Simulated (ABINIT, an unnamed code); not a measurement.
**A GW chain in ABINIT: Ag3SI (Pm-3m)**

Wanted: ground state, empty states, screening and self-energy for Ag3SI (Pm-3m).

Method: PBEsol and many-body steps on it, plane waves, in ABINIT 10.8.3.

### 1. Starting point

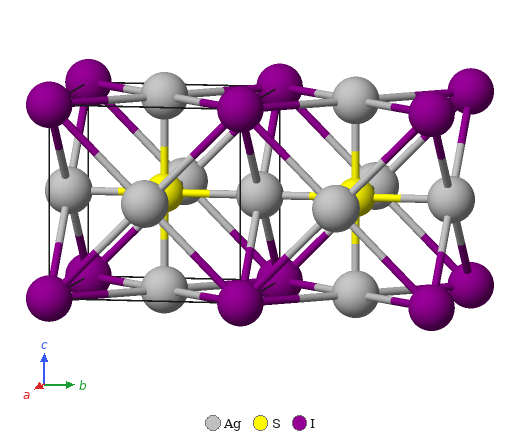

The cell as given, slightly off an axis (silver light grey, sulfur yellow, iodine purple). 1×2×1 cells are drawn. Some periodic images of atoms are drawn too.

The cell and positions come from the Crystallography Open Database and are kept as given unless a step says otherwise. Spin-orbit coupling is left out unless a step names it.

### 2. Ground state

This step: ABINIT 10.8.3; DFT, PBEsol, plane waves, norm-conserving pseudopotentials.

The ground-state density comes first.

Input file run.abi:

```
acell 3*1.0 Angstrom
rprim 
  4.890000000000 0.000000000000 0.000000000000
  0.000000000000 4.890000000000 0.000000000000
  0.000000000000 0.000000000000 4.890000000000
ntypat 3
znucl 47 16 53
natom 5
typat 1 1 1 2 3
xred 
  0.500000000000 0.500000000000 0.000000000000
  0.000000000000 0.500000000000 0.500000000000
  0.500000000000 0.000000000000 0.500000000000
  0.500000000000 0.500000000000 0.500000000000
  0.000000000000 0.000000000000 0.000000000000
pp_dirpath "pseudos"
pseudos "Ag.upf, S.upf, I.upf"
ecut 37
ngkpt 4 4 4
nshiftk 1
shiftk 0 0 0
kptopt 1
chksymbreak 0
nband 41
occopt 1
tolvrs 1e-10
nstep 60
prtwf 0
optforces 0
optstress 0
indata_prefix "in"
outdata_prefix "out"
tmpdata_prefix "tmp"
```

The run is started by

```console
> OMP_NUM_THREADS=1 mpirun -n 4 abinit run.abi > log
```

Numbers of over 12 decimals in the logs are rounded to 6 here.

The program printed:

```text
.Version 10.8.3 of ABINIT. v10.8.2 released Aug 2026.

 Symmetries : space group Pm -3 m (#221); Bravais cP (primitive cubic)
================================================================================
 Values of the parameters that define the memory need of the present run
     intxc =       0    ionmov =       0      iscf =       7    lmnmax =       6
     lnmax =       6     mgfft =      54  mpssoang =       3    mqgrid =    3001
     natom =       5  nloc_mem =       1    nspden =       1   nspinor =       1
    nsppol =       1      nsym =      48    n1xccc =    2501    ntypat =       3
    occopt =       1   xclevel =       2
-    mband =          41        mffmem =           1         mkmem =           3
       mpw =        8496          nfft =      157464          nkpt =          10
================================================================================
  Rough estimation (10% accuracy) of disk space for files :
================================================================================

--------------------------------------------------------------------------------
------------- Echo of variables that govern the present computation ------------
--------------------------------------------------------------------------------
 -outvars: echo values of preprocessed input variables --------
            acell      1.8897261259E+00  1.8897261259E+00  1.8897261259E+00 Bohr

      chksymbreak           0
             ecut      3.70000000E+01 Hartree
-          fftalg         312

              ixc     -116133
              kpt      0.00000000E+00  0.00000000E+00  0.00000000E+00
                       2.50000000E-01  0.00000000E+00  0.00000000E+00
                       5.00000000E-01  0.00000000E+00  0.00000000E+00
                       2.50000000E-01  2.50000000E-01  0.00000000E+00
                       5.00000000E-01  2.50000000E-01  0.00000000E+00
                       5.00000000E-01  5.00000000E-01  0.00000000E+00
                       2.50000000E-01  2.50000000E-01  2.50000000E-01
                       5.00000000E-01  2.50000000E-01  2.50000000E-01
                       5.00000000E-01  5.00000000E-01  2.50000000E-01
                       5.00000000E-01  5.00000000E-01  5.00000000E-01
         kptrlatt        4    0    0      0    4    0      0    0    4
          kptrlen      3.69630430E+01
P           mkmem           3
            natom           5
            nband          41
            ngfft          54      54      54
             nkpt          10
            nstep          60
             nsym          48
           ntypat           3
              occ      2.000000  2.000000  2.000000  2.000000  2.000000  2.000000
                       2.000000  2.000000  2.000000  2.000000  2.000000  2.000000
                       2.000000  2.000000  2.000000  2.000000  2.000000  2.000000
                       2.000000  2.000000  2.000000  2.000000  2.000000  2.000000
                       2.000000  2.000000  2.000000  2.000000  2.000000  2.000000
                       2.000000  2.000000  2.000000  2.000000  2.000000  0.000000
                       0.000000  0.000000  0.000000  0.000000  0.000000
        optforces           0
        optstress           0
            prtwf           0
            rprim      4.8900000000E+00  0.0000000000E+00  0.0000000000E+00
                       0.0000000000E+00  4.8900000000E+00  0.0000000000E+00
[...]
spgroup         221

           tolvrs      1.00000000E-10

             xred      5.0000000000E-01  5.0000000000E-01  0.0000000000E+00
[...]
znucl       47.00000   16.00000   53.00000

================================================================================

 chkinp: Checking input parameters for consistency.

================================================================================
== DATASET  1 ==================================================================
-   mpi_nproc: 4, omp_nthreads: 1 (-1 if OMP is not activated)

--- !DatasetInfo
iteration_state: {dtset: 1, }
dimensions: {natom: 5, nkpt: 10, mband: 41, nsppol: 1, nspinor: 1, nspden: 1, mpw: 8496, }
cutoff_energies: {ecut:  37.0, pawecutdg:  -1.0, }
electrons: {nelect:   7.00000000E+01, charge:   0.00000000E+00, occopt:   1.00000000E+00, tsmear:   1.00000000E-02, }

 Real(R)+Recip(G) space primitive vectors, cartesian coordinates (Bohr,Bohr^-1):
 R(1)=  9.2407608  0.0000000  0.0000000  G(1)=  0.1082162  0.0000000  0.0000000
 R(2)=  0.0000000  9.2407608  0.0000000  G(2)=  0.0000000  0.1082162  0.0000000
 R(3)=  0.0000000  0.0000000  9.2407608  G(3)=  0.0000000  0.0000000  0.1082162
 Unit cell volume ucvol=  7.8908389E+02 bohr^3
 Angles (23,13,12)=  9.00000000E+01  9.00000000E+01  9.00000000E+01 degrees

 getcut: wavevector=  0.0000  0.0000  0.0000  ngfft=  54  54  54
         ecut(hartree)=     37.000   => boxcut(ratio)=   2.13413

--- Pseudopotential description ------------------------------------------------
- Ag Generated using ONCVPSP code by D. R. Hamann
- 47.00000  19.00000  180301                  znucl, zion, pspdat
12 -116133 2 -1 1538                          pspcod,pspxc,lmax,lloc,mmax
     nproj     2     2     2
  pspatm : epsatm=   27.64581140
         --- l  ekb(1:nproj) -->
[...]
pspatm: atomic psp has been read  and splines computed

- S Generated using ONCVPSP code by D. R. Hamann
- 16.00000   6.00000  180301                  znucl, zion, pspdat
12 -116133 2 -1 1146                          pspcod,pspxc,lmax,lloc,mmax
     nproj     2     2     2
  pspatm : epsatm=    8.71840686
         --- l  ekb(1:nproj) -->
[...]
pspatm: atomic psp has been read  and splines computed

- I Generated using ONCVPSP code by D. R. Hamann
- 53.00000   7.00000  180301                  znucl, zion, pspdat
12 -116133 2 -1 1182                          pspcod,pspxc,lmax,lloc,mmax
     nproj     2     2     2
  pspatm : epsatm=   18.14238455
         --- l  ekb(1:nproj) -->
[...]
pspatm: atomic psp has been read  and splines computed

   7.68587579E+03                                ecore*ucvol(ha*bohr**3)
--------------------------------------------------------------------------------

_setup2: Arith. and geom. avg. npw (full set) are    8474.891    8474.874

================================================================================

--- !BeginCycle
iteration_state: {dtset: 1, }
solver: {iscf: 7, nstep: 60, nline: 4, wfoptalg: 0, }
tolerances: {tolvrs: 1.00E-10, }

     iter   Etot(hartree)      deltaE(h)  residm     vres2
 ETOT  1  -485.99735117367    -4.860E+02 2.010E-01 4.463E+03
 ETOT  2  -487.09430671213    -1.097E+00 2.412E-02 7.678E+03
 ETOT  3  -488.51834215964    -1.424E+00 4.108E-02 8.675E+02
 ETOT  4  -488.60722142157    -8.888E-02 1.049E-02 3.060E+02
 ETOT  5  -488.65110088924    -4.388E-02 3.564E-03 4.672E+01
 ETOT  6  -488.65855142978    -7.451E-03 1.062E-02 3.589E-01
 ETOT  7  -488.65844255922     1.089E-04 2.380E-03 1.131E+00
 ETOT  8  -488.65860389402    -1.613E-04 2.763E-03 1.852E-01
 ETOT  9  -488.65863649997    -3.261E-05 2.415E-04 3.005E-05
 ETOT 10  -488.65863652633    -2.636E-08 4.915E-04 8.191E-06
 ETOT 11  -488.65863652758    -1.251E-09 1.361E-04 7.457E-08
 ETOT 12  -488.65863652757     5.741E-12 3.254E-04 1.350E-08
 ETOT 13  -488.65863652759    -2.109E-11 7.402E-05 1.332E-10
 ETOT 14  -488.65863652762    -2.495E-11 1.661E-04 4.018E-12

 At SCF step   14       vres2   =  4.02E-12 < tolvrs=  1.00E-10 =>converged.

--- !ResultsGS
iteration_state: {dtset: 1, }
comment   : Summary of ground state results
lattice_vectors:
- [  9.2407608,   0.0000000,   0.0000000, ]
- [  0.0000000,   9.2407608,   0.0000000, ]
- [  0.0000000,   0.0000000,   9.2407608, ]
lattice_lengths: [   9.24076,    9.24076,    9.24076, ]
lattice_angles: [ 90.000,  90.000,  90.000, ] # degrees, (23, 13, 12)
lattice_volume:   7.8908389E+02
convergence: {deltae: -2.495E-11, res2:  4.018E-12, residm:  1.661E-04, diffor:  0.000E+00, }
etotal    :  -4.88658637E+02
entropy   :   0.00000000E+00
fermie    :   2.11133888E-01
cartesian_stress_tensor: null
pressure_GPa: null
xred      :
- [  5.0000E-01,   5.0000E-01,   0.0000E+00, Ag]
- [  0.0000E+00,   5.0000E-01,   5.0000E-01, Ag]
- [  5.0000E-01,   0.0000E+00,   5.0000E-01, Ag]
- [  5.0000E-01,   5.0000E-01,   5.0000E-01,  S]
- [  0.0000E+00,   0.0000E+00,   0.0000E+00,  I]
cartesian_forces: null
force_length_stats: {min: null, max: null, mean: null, }

 Integrated electronic density in atomic spheres:
 ------------------------------------------------
 Atom  Sphere_radius  Integrated_density
[...]
================================================================================

 ----iterations are completed or convergence reached----

 Mean square residual over all n,k,spin=   41.281E-08; max=  16.610E-05
 reduced coordinates (array xred) for    5 atoms
       0.500000000000      0.500000000000      0.000000000000
       0.000000000000      0.500000000000      0.500000000000
       0.500000000000      0.000000000000      0.500000000000
       0.500000000000      0.500000000000      0.500000000000
       0.000000000000      0.000000000000      0.000000000000
 rms dE/dt=  0.0000E+00; max dE/dt=  0.0000E+00; dE/dt below (all hartree)
    1       0.000000000000      0.000000000000      0.000000000000
    2       0.000000000000      0.000000000000      0.000000000000
    3       0.000000000000      0.000000000000      0.000000000000
    4       0.000000000000      0.000000000000      0.000000000000
    5       0.000000000000      0.000000000000      0.000000000000

 cartesian coordinates (angstrom) at end:
    1      2.445000     2.445000     0.000000
    2      0.000000     2.445000     2.445000
    3      2.445000     0.000000     2.445000
    4      2.445000     2.445000     2.445000
    5      0.000000     0.000000     0.000000
 length scales=  1.889726125908  1.889726125908  1.889726125908 bohr
              =  1.000000000000  1.000000000000  1.000000000000 angstroms
 prteigrs : about to open file out_EIG
 Fermi (or HOMO) energy (hartree) =   0.21113   Average Vxc (hartree)=  -0.38940
 Eigenvalues (hartree) for nkpt=  10  k points:
 kpt#   1, nband= 41, wtk=  0.01563, kpt=  0.0000  0.0000  0.0000 (reduced coord)
  -3.13179   -3.13175   -3.13175   -1.79416   -1.79416   -1.79416   -1.79035   -1.79035
  -1.79035   -1.79031   -1.79031   -1.79031   -0.29893   -0.23557    0.05303    0.05303
   0.05303    0.06626    0.06626    0.06626    0.07174    0.07174    0.07486    0.07486
   0.09083    0.09083    0.09083    0.09996    0.10454    0.10454    0.10454    0.10640
   0.14904    0.14904    0.14904    0.23591    0.28307    0.28307    0.49030    0.49030
   0.49100
 prteigrs : prtvol=0 or 1, do not print more k-points.

--- !EnergyTerms
iteration_state     : {dtset: 1, }
comment             : Components of total free energy in Hartree
kinetic             :  1.66330719788673E+02
hartree             :  1.58253030549772E+02
xc                  : -7.61317251959457E+01
Ewald energy        : -2.79930285523685E+02
psp_core            :  9.74025176109418E+00
local_psp           : -4.64007822605608E+02
non_local_psp       : -2.91280530191820E+00
total_energy        : -4.88658636527617E+02
total_energy_eV     : -1.32970789009874E+04
band_energy         : -4.83412276522604E+01

== END DATASET(S) ==============================================================
================================================================================

 -outvars: echo values of variables after computation  --------
           etotal     -4.8865863653E+02
            nband          41
             nkpt          10
          spgroup         221
 [... the other variables as echoed above ...]

 Calculation completed.
```

It took 49 s on 4 MPI ranks of Intel Xeon 6975P-C (Granite Rapids), shared host; peak memory 0.47 GiB; 3.2 min of CPU time.

Numbers from this step:

```yaml
total_energy: -13297.0789 eV
gap: 0.6743 eV
k_of_the_valence_top: 0.5, 0.5, 0
k_of_the_conduction_bottom: 0, 0, 0
least_direct_gap: 0.9045 eV
```

The gap is indirect, with the least direct gap 0.23 eV higher.

(Continued in part 2 of 3.)

[Paths, hosts, dates, memory and timing lines, banners, echoed tables and standing remarks are left out of the program output.]

[Logs are printed without paths, hosts, clocks, repeated set-up lines and the standing remarks that a program may print on its own settings, such as how far it seeks lower states.]

[Runs of the session that timed out or met a known fault of the program may be left out.]

[Hosts, paths, dates, database ids (printed as entryN), source tags and the programs' standing remarks are cut or masked in the printed files.]

[G0W0 gaps are taken among the corrected bands and points alone; a level outside them can change the order at an edge.]

[Where the unnamed code stands beside ABINIT at settings called matched, ABINIT's density can come from a denser mesh and the files from another edition; pairs whose starting gaps differed by over 0.03 eV were left out, so agreement reads better than it is.]
